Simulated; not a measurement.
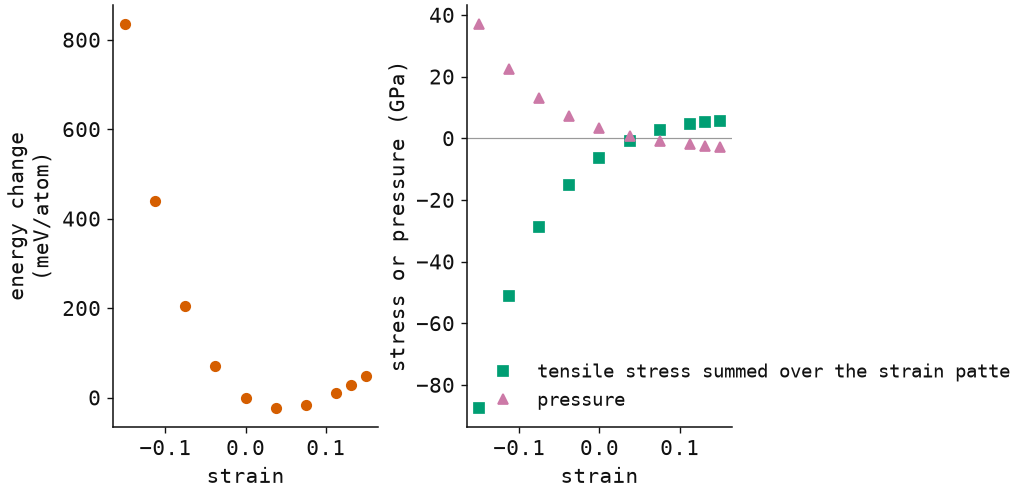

Plotted: energy change, tensile stress summed over the strain pattern and pressure against strain for Tl, space group P6_3/mmc (No. 194).

The given structure:
```
CELL_PARAMETERS angstrom
3.45600 0.00000 0.00000
-1.72800 2.99298 0.00000
0.00000 0.00000 5.52500
ATOMIC_POSITIONS crystal
Tl 0.33333 0.66667 0.25000
Tl 0.66667 0.33333 0.75000
```

Calculation: homogeneous strain of a crystal along one Voigt pattern with engineering shear, fractional coordinates fixed, by plane-wave density functional theory with PAW datasets, free energies less that of the undisturbed cell, pressure positive in compression; scalar-relativistic. Level: PBE, no spin polarisation.

- wave cutoff: 420 eV
- k mesh: 18×18×10
- occupations: Gaussian
- smearing width: 0.15 eV
- k shift: (0, 0, 0) (mesh steps)
- start: as given
- strain pattern: (1, 1, 0, 0, 0, 0) (xx yy zz yz xz xy with engineering shear)

Is the starting structure at a minimum along this coordinate?

Answer. No: the energy falls towards positive values, so the start isn't a stationary minimum along this path.

At which strain is the energy change least?

Answer. The lowest computed point is at strain 0.0375 (−24 meV/atom), and no other minimum shows.

Read off the course of the tensile stress summed over the strain pattern.

Answer. It rises from −87.5 GPa at strain −0.1500 to 5.7 GPa at 0.1500, and changes sign near 0.048.

Keep in mind: reference crystal is not relaxed.

Timing: 10 of the runs behind this (PBE single point; inputs of 2 atoms) took 9.4 to 22 s of wall time each (median 12 s), on one thread of Arm Neoverse V1 or Intel Xeon Platinum 8259CL (Skylake/Cascade Lake). Launch command: `dft run input.yaml --threads 1 --pin off --max-ram 2560MiB --backend cpu --events-out ev --progress --plain --runs-dir out`. The hosts were shared, so the times are rough. The program was a development build.
